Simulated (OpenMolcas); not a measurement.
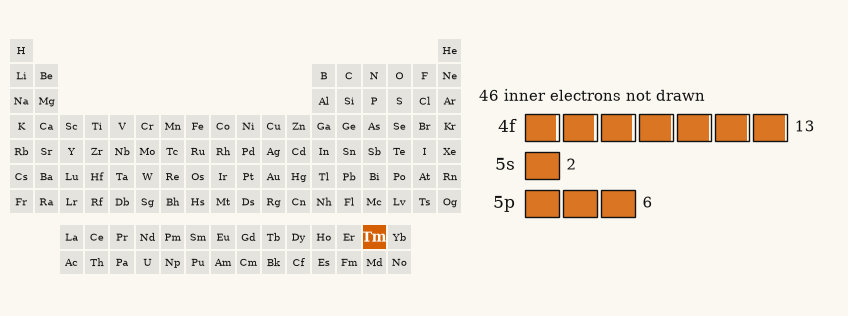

*Left, the place of thulium in the periodic table; right, the outer shells of the leading configuration of the lowest level: a box for each of the 2l + 1 orbitals, shaded by the share of the shell that is filled, with the electron count at the right.*

## Run report: Tm²⁺, multiconfigurational calculation

System: Tm²⁺, among 2 point charges of −0.5 e at 2.94 Å, linear (D∞h), whose field is part of the energies.
Method: state-averaged SS-CASPT2, IPEA shift 0.25, imaginary shift 0.1 hartree, closed shells 5s 5p correlated, active space 13 electrons in the shell 4f, basis ANO-RCC-VDZP, DKH2 scalar Hamiltonian, spin-orbit coupling by RASSI with atomic mean-field integrals (OpenMolcas).

## The input
```
&GATEWAY
Coord
1

Tm 0.0 0.0 0.0
Basis=ANO-RCC-VDZP
Group=XYZ
NoMove
AngMom=0.0 0.0 0.0
AMFI
XField
1 Angstrom 0
0.000000 0.000000 2.940000 -0.500000
&SEWARD
&RASSCF
FileOrb=start.orb
Symmetry=2
Spin=2
nActEl=13 0 0
Inactive=15 12
Ras2=0 7
CIRoot=7 7 1
SDav=7
CIMx=300
Iter=120 100
PrWF=0.3
OrbListing=Nothing
MaxOrb=0
>>> COPY $Project.JobIph JOB001
&RASSI
NrOfJobIphs=1 7
1 2 3 4 5 6 7
IphNames
JOB001
EJob
SpinOrbit
DIPRint=1.0
SOCoupling=1000.0
Subsets=2
Property=9
'ANGMOM' 1 'ANGMOM' 2 'ANGMOM' 3 'MLTPL  1' 1 'MLTPL  1' 2 'MLTPL  1' 3
'AMFI' 1 'AMFI' 2 'AMFI' 3
SOProperty=3
'ANGMOM' 1 'ANGMOM' 2 'ANGMOM' 3
>>> COPY JOB001 $Project.JobIph
&CASPT2
Multistate=7 1 2 3 4 5 6 7
NoMult
Frozen=14 9
IPEA=0.25
Imaginary=0.1
MaxIter=60
WThr=0.0 0.3 0.05
PrWF=0.5
NoMix
```

The file start.orb holds starting orbitals from an earlier step. A driver script formed the levels outside the program, from RASSI's spin-orbit matrix and the CASPT2 energies (for multi-state variants, the effective Hamiltonian), averaged over the components of each term or state. The log and the time are those of the CASPT2 step.

Launched with:
```bash
OMP_NUM_THREADS=1 MOLCAS_MEM=2252 MOLCAS_PROJECT=a pymolcas a.inp > a.log  # once for each step of the input, in one work folder
```

## Log (extracts)
```
--- CASPT2 ---
Orbital specifications:
      -----------------------

      Symmetry species                           1   2
                                                ag  au
      Frozen orbitals                           14   9
      Inactive orbitals                          1   3
      Active orbitals                            0   7
      Secondary orbitals                        21  13
      Deleted orbitals                           0   0
      Number of basis functions                 36  32
Type of calculation                        SS-CASPT2
      Fock operator                              state-specific
      IPEA shift                                 0.25
      Real shift                                 0.00
      Imaginary shift                            0.10
      The input orbitals will be transformed to quasi-canonical
Reference energy:      -13554.4592752906
      E2 (Non-variational):      -1.0153844836
      Shift correction:          -0.0003242525
      E2 (Variational):          -1.0157087361
      Total energy:          -13555.4749840267
      Residual norm:              0.0000000352
      Reference weight:           0.86315
      Contributions to the CASPT2 correlation energy
      Active & Virtual Only:         -0.5625125547
      One Inactive Excited:          -0.3082068412
      Two Inactive Excited:          -0.1446650877
Reference energy:      -13554.4589316730
      E2 (Non-variational):      -1.0155045723
      Shift correction:          -0.0003241422
      E2 (Variational):          -1.0158287144
      Total energy:          -13555.4747603875
      Residual norm:              0.0000000395
      Reference weight:           0.86310
      Contributions to the CASPT2 correlation energy
      Active & Virtual Only:         -0.5625542308
      One Inactive Excited:          -0.3082813992
      Two Inactive Excited:          -0.1446689422
::    CASPT2 Root  1     Total energy: -13555.47498403
::    CASPT2 Root  2     Total energy: -13555.47476039
::    CASPT2 Root  3     Total energy: -13555.47476039
::    CASPT2 Root  4     Total energy: -13555.47339412
::    CASPT2 Root  5     Total energy: -13555.47339417
::    CASPT2 Root  6     Total energy: -13555.47241488
::    CASPT2 Root  7     Total energy: -13555.47241488
```

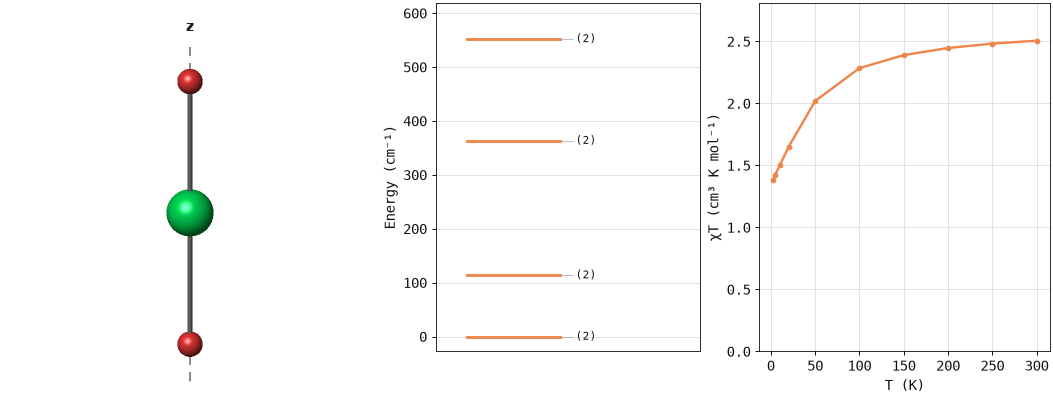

*Tm²⁺ (4f¹³) among 2 point charges of −0.5 e at 2.94 Å, arranged as: linear (D∞h), with its levels and susceptibility. Labels give the representation in O, Td, D4 or D3 as the site allows (double group for half-integer spin) where it could be assigned and, in brackets, the degeneracy; spin-free states, where drawn, share the zero of the spin-orbit levels. Powder susceptibility by Van Vleck's formula.*

The ground level is a Kramers doublet, 100 % from states of spin multiplicity 2, effective J = 3.50, with |mJ| = 1/2 the largest share (100 %). Its principal g values are 1.15, 4.58 and 4.58, easy-plane. The next level lies at 114 cm⁻¹. The lowest J multiplet spreads over 552 cm⁻¹. χT is 1.38 cm³ K mol⁻¹ at 2 K and 2.51 at 300 K, an effective moment of 4.48 μB.

## Results in brief

- outcome: converged
- energy of the lowest spin-free term: −13555.47498 hartree
- energy of the lowest spin-orbit level: −13555.49217 hartree
- CASPT2 correlation energy: −1.0157 hartree
- largest spread among components of a term: 0.0 cm⁻¹
- lowest reference weight: 0.863
- hardware: 1 thread of Intel Xeon (Emerald Rapids), 64 GiB of memory available, shared host
- wall time: 1.1 s

## Notes

To bear in mind: point charges have no covalency.
